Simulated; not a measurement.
Molecular dynamics of AlSiNH5Cl3 (part 1 of 3)

System: AlSiNH5Cl3, SMILES [SiH3][NH2+][Al-]([Cl])([Cl])[Cl].
Method: RKS r2SCAN-d3bjatm/6-31G*.

The geometry comes from this level: PBE0-D4/def2-TZVP.

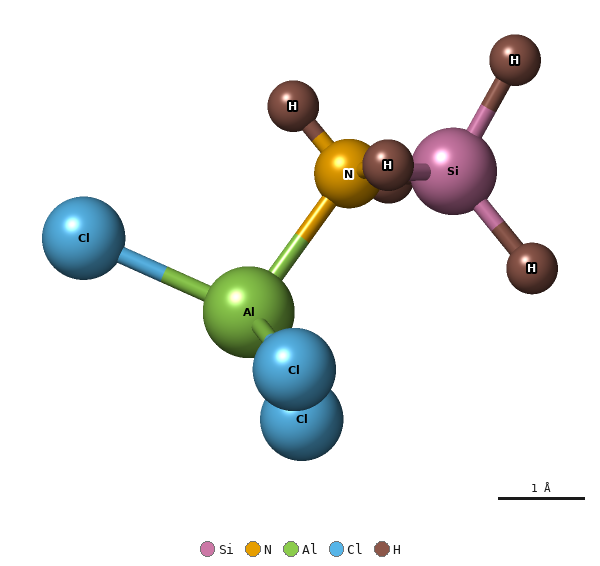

*The input geometry (ball-and-stick view, seen at a tilt). Sticks mark near contacts.*

Bond lengths as drawn: Al–Cl 2.11 to 2.12 Å, Al–N 2.00 Å, H–N 1.02 Å, H–Si 1.47 to 1.48 Å and N–Si 1.81 Å.

### Results in brief

```csv
quantity,value
outcome,finished
mean temperature over the second half,157 K
trajectory,"50 steps, 50 fs"
ensemble,nve
temperature in the input,300 K
time step,1 fs
potential energy (last step),−53614.5385 eV
mean-field energy (last step),−53614.4222 eV
dispersion energy (last step),−0.1163 eV
SCF solution under orbital rotations (last step),stable
largest force (length of the vector) (last step),1.841 eV/Å
dipole moment (last step),7.02 D
hardware,"4 threads of Intel Xeon @ 2.50GHz, 15 GiB of memory available, shared host"
wall time,2.6 min (CPU time 10 min)
peak memory,0.54 GiB
```

### Remarks

So short a trajectory is not equilibrated.

### Input
```yaml
crystal:
  periodic: [false, false, false]
  atoms:
    - {symbol: Si, position_ang: [-0.144444, -1.462866, 0.727619]}
    - {symbol: N, position_ang: [0.722875, -0.028088, 0.048018]}
    - {symbol: Al, position_ang: [-0.371869, 1.444418, -0.745809]}
    - {symbol: Cl, position_ang: [-2.362140, 0.762116, -0.525518]}
    - {symbol: Cl, position_ang: [0.365928, 1.476172, -2.727062]}
    - {symbol: Cl, position_ang: [0.176015, 3.069077, 0.491537]}
    - {symbol: H, position_ang: [0.900794, -2.378623, 1.248720]}
    - {symbol: H, position_ang: [-0.878790, -2.087615, -0.386852]}
    - {symbol: H, position_ang: [-0.999627, -0.968872, 1.821367]}
    - {symbol: H, position_ang: [1.292416, 0.424845, 0.761775]}
    - {symbol: H, position_ang: [1.364243, -0.307463, -0.693295]}
basis:
  gaussian: {orbitals: "6-31G*"}
hamiltonian: {xc: {name: r2SCAN}, dispersion: d3bjatm}
md: {timestep: 1 fs, n_steps: 50, ensemble: nve, temperature: 300, initial_velocities: maxwell_boltzmann, seed: 664}
```

Launch command:
```bash
dft run in.yaml --threads 4 --pin off --events-out ev --progress --plain --max-ram 11315MiB
```

### Log
```
Functional definition: r2SCAN
  name "r2SCAN"
  cite "Furness, Kaplan, Ning, Perdew & Sun, J. Phys. Chem. Lett. 11, 8208 (2020) doi:10.1021/acs.jpclett.0c02405"
  cite "Furness, Kaplan, Ning, Perdew & Sun, J. Phys. Chem. Lett. 11, 9248 (2020) doi:10.1021/acs.jpclett.0c03077"
  parent r2scan
  parameter k0 = 0.174
  parameter k1 = 0.065
  parameter a1 = 4.9479
  exchange = r2scan_x(k0 = k0, k1 = k1, a1 = a1)
  correlation = r2scan_c
1495 factors; their error is unknown
mean field evaluation 1: about -53609.4869 eV, gradient 5.1e1 eV
mean field evaluation 2: about -53603.7884 eV, gradient 7.1e1 eV
mean field evaluation 4: about -53614.6388 eV, gradient 2.3e0 eV
mean field evaluation 8: about -53614.6506 eV, gradient 2.8e-2 eV
mean field evaluation 16: about -53614.5812 eV, gradient 2.5e-5 eV
mean field -53614.58121162 eV, -1970.2995182586 hartree, gradient 2.5e-5 eV, S^2 0.000000; 0 other end points of the search recorded, 0 dependent functions left out
the calculation of the forces begins
reference -53614.58122486 eV, -1970.2995187453 hartree; 45, 45 occupied and 75, 75 virtual orbitals, 1495 factors
md step     0: t =     0.00 fs  T =   300.0 K  F+E_penalty+E_count = -53614.69871447 eV  E_kin = 0.349002 eV  conserved = -53614.34971247 eV  (27 SCF iters)
these checks for a lower state are left out or cut short: starts, cluster_reference, orbital_swaps, neighbouring_geometries, increment
1495 factors; their error is unknown
mean field -53614.55390643 eV, -1970.2985148114 hartree, gradient 2.3e-5 eV, S^2 0.000000; 0 other end points of the search recorded, 0 dependent functions left out
the calculation of the forces begins
reference -53614.55391966 eV, -1970.2985152977 hartree; 45, 45 occupied and 75, 75 virtual orbitals, 1495 factors
md step     1: t =     1.00 fs  T =   278.8 K  F+E_penalty+E_count = -53614.67125526 eV  E_kin = 0.324393 eV  conserved = -53614.34686237 eV  (29 SCF iters)
[... from here on the SCF iterations and repeated set-up lines of each step are left out, up to the last step ...]
md step     2: t =     2.00 fs  T =   219.8 K  F+E_penalty+E_count = -53614.59789445 eV  E_kin = 0.255708 eV  conserved = -53614.34218642 eV  (29 SCF iters)
md step     3: t =     3.00 fs  T =   178.6 K  F+E_penalty+E_count = -53614.54811147 eV  E_kin = 0.207803 eV  conserved = -53614.34030812 eV  (29 SCF iters)
md step     4: t =     4.00 fs  T =   179.2 K  F+E_penalty+E_count = -53614.55092739 eV  E_kin = 0.208483 eV  conserved = -53614.34244456 eV  (29 SCF iters)
md step     5: t =     5.00 fs  T =   195.3 K  F+E_penalty+E_count = -53614.57390853 eV  E_kin = 0.227258 eV  conserved = -53614.34665080 eV  (29 SCF iters)
md step     6: t =     6.00 fs  T =   181.8 K  F+E_penalty+E_count = -53614.55841085 eV  E_kin = 0.211523 eV  conserved = -53614.34688823 eV  (29 SCF iters)
md step     7: t =     7.00 fs  T =   144.3 K  F+E_penalty+E_count = -53614.50879619 eV  E_kin = 0.167916 eV  conserved = -53614.34088045 eV  (29 SCF iters)
md step     8: t =     8.00 fs  T =   143.7 K  F+E_penalty+E_count = -53614.50783883 eV  E_kin = 0.167125 eV  conserved = -53614.34071420 eV  (29 SCF iters)
md step     9: t =     9.00 fs  T =   180.9 K  F+E_penalty+E_count = -53614.55752401 eV  E_kin = 0.210406 eV  conserved = -53614.34711828 eV  (29 SCF iters)
md step    10: t =    10.00 fs  T =   190.5 K  F+E_penalty+E_count = -53614.56956274 eV  E_kin = 0.221631 eV  conserved = -53614.34793131 eV  (29 SCF iters)
md step    11: t =    11.00 fs  T =   156.1 K  F+E_penalty+E_count = -53614.52542583 eV  E_kin = 0.181563 eV  conserved = -53614.34386326 eV  (29 SCF iters)
md step    12: t =    12.00 fs  T =   121.1 K  F+E_penalty+E_count = -53614.48166206 eV  E_kin = 0.140885 eV  conserved = -53614.34077734 eV  (29 SCF iters)
md step    13: t =    13.00 fs  T =   123.4 K  F+E_penalty+E_count = -53614.48499458 eV  E_kin = 0.143600 eV  conserved = -53614.34139495 eV  (29 SCF iters)
md step    14: t =    14.00 fs  T =   155.2 K  F+E_penalty+E_count = -53614.52581339 eV  E_kin = 0.180521 eV  conserved = -53614.34529216 eV  (29 SCF iters)
md step    15: t =    15.00 fs  T =   170.0 K  F+E_penalty+E_count = -53614.54618065 eV  E_kin = 0.197718 eV  conserved = -53614.34846220 eV  (29 SCF iters)
md step    16: t =    16.00 fs  T =   138.9 K  F+E_penalty+E_count = -53614.50626309 eV  E_kin = 0.161571 eV  conserved = -53614.34469162 eV  (29 SCF iters)
md step    17: t =    17.00 fs  T =   109.0 K  F+E_penalty+E_count = -53614.46558132 eV  E_kin = 0.126808 eV  conserved = -53614.33877371 eV  (29 SCF iters)
md step    18: t =    18.00 fs  T =   138.3 K  F+E_penalty+E_count = -53614.50364877 eV  E_kin = 0.160877 eV  conserved = -53614.34277176 eV  (28 SCF iters)
md step    19: t =    19.00 fs  T =   188.4 K  F+E_penalty+E_count = -53614.56753815 eV  E_kin = 0.219125 eV  conserved = -53614.34841318 eV  (29 SCF iters)
md step    20: t =    20.00 fs  T =   194.4 K  F+E_penalty+E_count = -53614.57347673 eV  E_kin = 0.226147 eV  conserved = -53614.34732925 eV  (29 SCF iters)
md step    21: t =    21.00 fs  T =   160.6 K  F+E_penalty+E_count = -53614.53015848 eV  E_kin = 0.186818 eV  conserved = -53614.34334051 eV  (30 SCF iters)
md step    22: t =    22.00 fs  T =   132.6 K  F+E_penalty+E_count = -53614.49541077 eV  E_kin = 0.154235 eV  conserved = -53614.34117566 eV  (31 SCF iters)
md step    23: t =    23.00 fs  T =   137.3 K  F+E_penalty+E_count = -53614.50234218 eV  E_kin = 0.159734 eV  conserved = -53614.34260783 eV  (29 SCF iters)
md step    24: t =    24.00 fs  T =   156.8 K  F+E_penalty+E_count = -53614.52892729 eV  E_kin = 0.182414 eV  conserved = -53614.34651322 eV  (29 SCF iters)
md step    25: t =    25.00 fs  T =   148.2 K  F+E_penalty+E_count = -53614.51986919 eV  E_kin = 0.172368 eV  conserved = -53614.34750152 eV  (29 SCF iters)
md step    26: t =    26.00 fs  T =   109.9 K  F+E_penalty+E_count = -53614.46932461 eV  E_kin = 0.127844 eV  conserved = -53614.34148044 eV  (29 SCF iters)
md step    27: t =    27.00 fs  T =   106.7 K  F+E_penalty+E_count = -53614.46326488 eV  E_kin = 0.124152 eV  conserved = -53614.33911275 eV  (29 SCF iters)
md step    28: t =    28.00 fs  T =   161.2 K  F+E_penalty+E_count = -53614.53306620 eV  E_kin = 0.187544 eV  conserved = -53614.34552174 eV  (29 SCF iters)
md step    29: t =    29.00 fs  T =   207.3 K  F+E_penalty+E_count = -53614.58999716 eV  E_kin = 0.241173 eV  conserved = -53614.34882422 eV  (29 SCF iters)
md step    30: t =    30.00 fs  T =   201.1 K  F+E_penalty+E_count = -53614.57993620 eV  E_kin = 0.233990 eV  conserved = -53614.34594666 eV  (29 SCF iters)
md step    31: t =    31.00 fs  T =   170.6 K  F+E_penalty+E_count = -53614.54038536 eV  E_kin = 0.198416 eV  conserved = -53614.34196984 eV  (29 SCF iters)
md step    32: t =    32.00 fs  T =   162.9 K  F+E_penalty+E_count = -53614.53056267 eV  E_kin = 0.189556 eV  conserved = -53614.34100695 eV  (29 SCF iters)
md step    33: t =    33.00 fs  T =   190.0 K  F+E_penalty+E_count = -53614.56503968 eV  E_kin = 0.220992 eV  conserved = -53614.34404783 eV  (29 SCF iters)
md step    34: t =    34.00 fs  T =   214.8 K  F+E_penalty+E_count = -53614.59814697 eV  E_kin = 0.249881 eV  conserved = -53614.34826575 eV  (29 SCF iters)
md step    35: t =    35.00 fs  T =   193.7 K  F+E_penalty+E_count = -53614.57239837 eV  E_kin = 0.225284 eV  conserved = -53614.34711445 eV  (29 SCF iters)
md step    36: t =    36.00 fs  T =   146.4 K  F+E_penalty+E_count = -53614.51110926 eV  E_kin = 0.170342 eV  conserved = -53614.34076771 eV  (29 SCF iters)
md step    37: t =    37.00 fs  T =   138.9 K  F+E_penalty+E_count = -53614.50265128 eV  E_kin = 0.161618 eV  conserved = -53614.34103366 eV  (29 SCF iters)
md step    38: t =    38.00 fs  T =   170.6 K  F+E_penalty+E_count = -53614.54509095 eV  E_kin = 0.198470 eV  conserved = -53614.34662132 eV  (28 SCF iters)
md step    39: t =    39.00 fs  T =   181.6 K  F+E_penalty+E_count = -53614.55887060 eV  E_kin = 0.211283 eV  conserved = -53614.34758794 eV  (29 SCF iters)
md step    40: t =    40.00 fs  T =   154.4 K  F+E_penalty+E_count = -53614.52367805 eV  E_kin = 0.179629 eV  conserved = -53614.34404932 eV  (29 SCF iters)
md step    41: t =    41.00 fs  T =   126.3 K  F+E_penalty+E_count = -53614.48806255 eV  E_kin = 0.146902 eV  conserved = -53614.34116097 eV  (29 SCF iters)
md step    42: t =    42.00 fs  T =   131.6 K  F+E_penalty+E_count = -53614.49497777 eV  E_kin = 0.153114 eV  conserved = -53614.34186420 eV  (29 SCF iters)
md step    43: t =    43.00 fs  T =   161.1 K  F+E_penalty+E_count = -53614.53322313 eV  E_kin = 0.187402 eV  conserved = -53614.34582110 eV  (29 SCF iters)
md step    44: t =    44.00 fs  T =   168.2 K  F+E_penalty+E_count = -53614.54439382 eV  E_kin = 0.195695 eV  conserved = -53614.34869910 eV  (29 SCF iters)
md step    45: t =    45.00 fs  T =   127.3 K  F+E_penalty+E_count = -53614.49277023 eV  E_kin = 0.148140 eV  conserved = -53614.34463070 eV  (29 SCF iters)
md step    46: t =    46.00 fs  T =    87.8 K  F+E_penalty+E_count = -53614.44108104 eV  E_kin = 0.102153 eV  conserved = -53614.33892803 eV  (29 SCF iters)
md step    47: t =    47.00 fs  T =   108.6 K  F+E_penalty+E_count = -53614.46830106 eV  E_kin = 0.126329 eV  conserved = -53614.34197236 eV  (29 SCF iters)
md step    48: t =    48.00 fs  T =   160.3 K  F+E_penalty+E_count = -53614.53389410 eV  E_kin = 0.186531 eV  conserved = -53614.34736332 eV  (29 SCF iters)
md step    49: t =    49.00 fs  T =   181.2 K  F+E_penalty+E_count = -53614.55787027 eV  E_kin = 0.210828 eV  conserved = -53614.34704255 eV  (29 SCF iters)
these checks for a lower state are left out or cut short: starts, cluster_reference, orbital_swaps, neighbouring_geometries, increment
1495 factors; their error is unknown
mean field -53614.42219963 eV, -1970.2936746758 hartree, gradient 2.3e-5 eV, S^2 0.000000; 0 other end points of the search recorded, 0 dependent functions left out
the calculation of the forces begins
reference -53614.42221288 eV, -1970.2936751627 hartree; 45, 45 occupied and 75, 75 virtual orbitals, 1495 factors
1495 factors; their error is unknown
mean field evaluation 416: about -53614.4931 eV, gradient 2.7e-2 eV
mean field -53614.42219963 eV, -1970.2936746758 hartree, gradient 2.3e-5 eV, S^2 0.000000; 1 other end points of the search recorded, 0 dependent functions left out
the calculation of the forces begins
reference -53614.42221288 eV, -1970.2936751627 hartree; 45, 45 occupied and 75, 75 virtual orbitals, 1495 factors
md step    50: t =    50.00 fs  T =   167.7 K  F+E_penalty+E_count = -53614.53848346 eV  E_kin = 0.195093 eV  conserved = -53614.34339080 eV  (29 SCF iters)
```

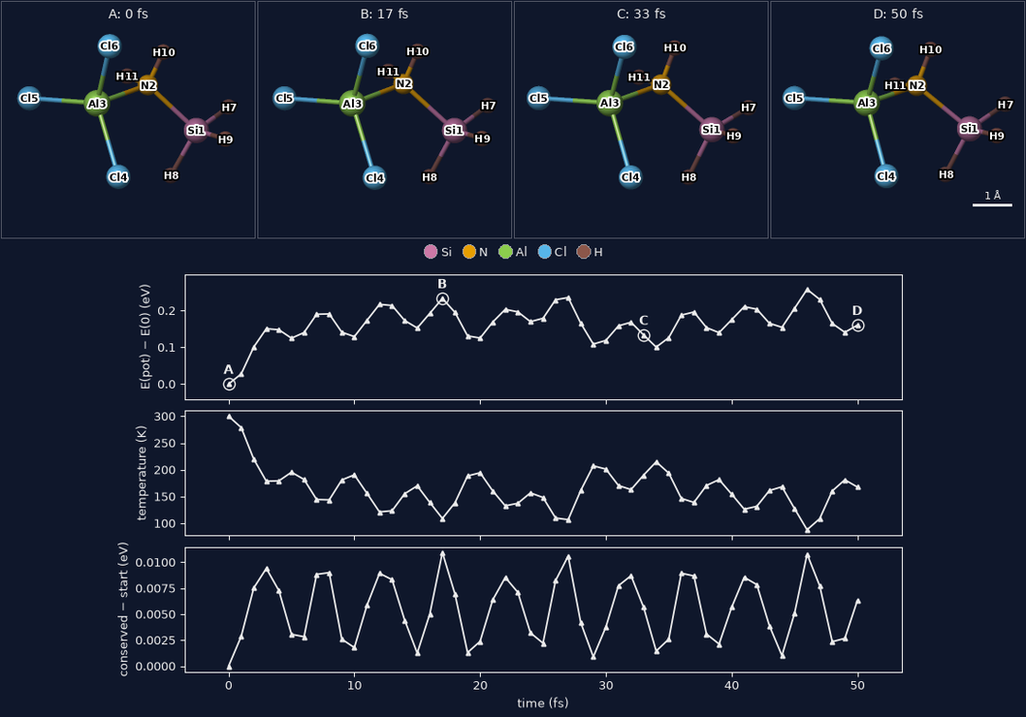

*Frames of the molecular dynamics (ball-and-stick, seen at a tilt) above the curves, on which the letters mark them.*

The trajectory kept here has 51 frames over 50 fs. The temperature starts at 300 K, ranges from 88 to 300 K and averages 157 K over the second half. The potential energy ends 0.160 eV above its first value. The conserved quantity stays within 0.011 eV. After an unweighted best fit of the last frame on the first, the root-mean-square displacement is 0.13 Å, and H11 has moved furthest (0.23 Å).

```
Total energy: -53614.53849671 eV, -1970.2979485145 hartree
Atom 0 at    -0.136639    -1.452398     0.844155 Å, force     0.081017    -0.153961     0.410208 eV/Å
Atom 1 at     0.750893    -0.095895    -0.000685 Å, force     0.900022    -0.280799    -0.707619 eV/Å
Atom 2 at    -0.360132     1.438142    -0.740124 Å, force     0.386730    -0.480192    -1.282532 eV/Å
Atom 3 at    -2.352344     0.795177    -0.547816 Å, force    -0.311238    -0.172926    -0.017010 eV/Å
Atom 4 at     0.364512     1.539958    -2.821832 Å, force    -0.266031    -0.096050     0.997754 eV/Å
Atom 5 at     0.139417     3.001666     0.525039 Å, force     0.293486     0.599004     0.456457 eV/Å
Atom 6 at     0.897103    -2.343245     1.484927 Å, force    -0.210523     0.191081    -0.290862 eV/Å
Atom 7 at    -0.870700    -2.126494    -0.243146 Å, force    -0.037811    -0.087032     0.075279 eV/Å
Atom 8 at    -0.974999    -0.876589     1.928008 Å, force     0.063080     0.001362    -0.233481 eV/Å
Atom 9 at     1.452942     0.332493     0.653770 Å, force    -0.435127    -0.438846    -0.935139 eV/Å
Atom 10 at     1.246124    -0.520540    -0.855244 Å, force    -0.463604     0.918360     1.526944 eV/Å
Dipole moment:     0.677097    -1.115978     0.656958 e Å
```

### Trajectory as extended XYZ (Å, eV, eV/Å), 51 frames, from step=0 to step=50
```
11
Properties=species:S:1:pos:R:3:forces:R:3 step=0 time_fs=0.0 energy=-53614.69871 temperature=300.0
Si   -0.1444   -1.4629    0.7276   -0.1641  -0.3322   0.1592
N     0.7229   -0.0281    0.0480   -0.0509   0.1539  -0.0804
Al   -0.3719    1.4444   -0.7458   -0.0820   0.0478  -0.0280
Cl   -2.3621    0.7621   -0.5255   -0.1667  -0.0039  -0.0085
Cl    0.3659    1.4762   -2.7271    0.0539   0.0132  -0.1505
Cl    0.1760    3.0691    0.4915    0.0400   0.1299   0.0853
H     0.9008   -2.3786    1.2487    0.0275  -0.0276   0.0157
H    -0.8788   -2.0876   -0.3869   -0.0055  -0.0101  -0.0222
H    -0.9996   -0.9689    1.8214   -0.0079   0.0120   0.0206
H     1.2924    0.4248    0.7618    0.1692   0.0961   0.1784
H     1.3642   -0.3075   -0.6933    0.1864  -0.0791  -0.1697
11
Properties=species:S:1:pos:R:3:forces:R:3 step=1 time_fs=1.0 energy=-53614.67126 temperature=278.8
Si   -0.1458   -1.4622    0.7300   -0.1193  -0.5402  -0.0315
N     0.7281   -0.0313    0.0450    0.7311   0.0741  -0.5064
Al   -0.3692    1.4419   -0.7506   -0.1180   0.0655   0.0962
Cl   -2.3644    0.7623   -0.5254   -0.1045   0.0106  -0.0128
Cl    0.3654    1.4774   -2.7275    0.0765   0.0174  -0.2242
Cl    0.1757    3.0707    0.4944    0.0204   0.0465   0.0307
H     0.9065   -2.3707    1.2731   -0.0817   0.0235  -0.0975
H    -0.8875   -2.0911   -0.4001    0.1633   0.1000   0.2428
H    -0.9907   -0.9820    1.8353   -0.0658   0.0735   0.0080
H     1.2770    0.4418    0.7854    0.0049  -0.2652  -0.4488
H     1.3813   -0.3295   -0.7260   -0.5068   0.3943   0.9436
11
Properties=species:S:1:pos:R:3:forces:R:3 step=2 time_fs=2.0 energy=-53614.59789 temperature=219.8
Si   -0.1472   -1.4618    0.7324   -0.0598  -0.6899  -0.1635
N     0.7337   -0.0344    0.0417    1.0668   0.0691  -0.6296
Al   -0.3666    1.4394   -0.7555   -0.1547   0.0849   0.2191
Cl   -2.3668    0.7626   -0.5253   -0.0422   0.0239  -0.0172
Cl    0.3648    1.4786   -2.7281    0.0986   0.0211  -0.2955
Cl    0.1754    3.0723    0.4973    0.0017  -0.0350  -0.0229
H     0.9114   -2.3625    1.2965   -0.1739   0.0621  -0.2033
H    -0.8946   -2.0937   -0.4110    0.2920   0.1796   0.4500
H    -0.9823   -0.9945    1.8493   -0.1124   0.1277  -0.0162
H     1.2616    0.4561    0.8048   -0.0634  -0.5387  -0.9197
H     1.3935   -0.3478   -0.7496   -0.8527   0.6952   1.5987
11
Properties=species:S:1:pos:R:3:forces:R:3 step=3 time_fs=3.0 energy=-53614.54811 temperature=178.6
Si   -0.1486   -1.4616    0.7347    0.0046  -0.7592  -0.2176
N     0.7401   -0.0375    0.0379    0.9261   0.0898  -0.5325
Al   -0.3641    1.4369   -0.7602   -0.1962   0.1106   0.3375
Cl   -2.3691    0.7628   -0.5253    0.0203   0.0354  -0.0215
Cl    0.3643    1.4799   -2.7287    0.1197   0.0243  -0.3616
Cl    0.1751    3.0740    0.5002   -0.0163  -0.1155  -0.0760
H     0.9147   -2.3538    1.3180   -0.2348   0.0788  -0.2917
H    -0.8989   -2.0946   -0.4176    0.3670   0.2184   0.5765
H    -0.9751   -1.0057    1.8632   -0.1429   0.1721  -0.0560
H     1.2456    0.4653    0.8153    0.0033  -0.6557  -1.1293
H     1.3976   -0.3595   -0.7579   -0.8508   0.8010   1.7720
11
Properties=species:S:1:pos:R:3:forces:R:3 step=4 time_fs=4.0 energy=-53614.55093 temperature=179.2
Si   -0.1500   -1.4617    0.7370    0.0679  -0.7414  -0.1900
N     0.7472   -0.0406    0.0338    0.3335   0.1218  -0.2540
Al   -0.3616    1.4345   -0.7648   -0.2434   0.1447   0.4486
Cl   -2.3714    0.7631   -0.5252    0.0827   0.0448  -0.0259
Cl    0.3638    1.4811   -2.7294    0.1392   0.0271  -0.4210
Cl    0.1747    3.0756    0.5031   -0.0333  -0.1949  -0.1290
H     0.9157   -2.3442    1.3367   -0.2561   0.0689  -0.3553
H    -0.8997   -2.0933   -0.4187    0.3825   0.2125   0.6126
H    -0.9692   -1.0153    1.8765   -0.1564   0.2063  -0.1108
H     1.2296    0.4683    0.8150    0.1969  -0.5938  -1.0459
H     1.3935   -0.3635   -0.7493   -0.5134   0.7041   1.4708
```
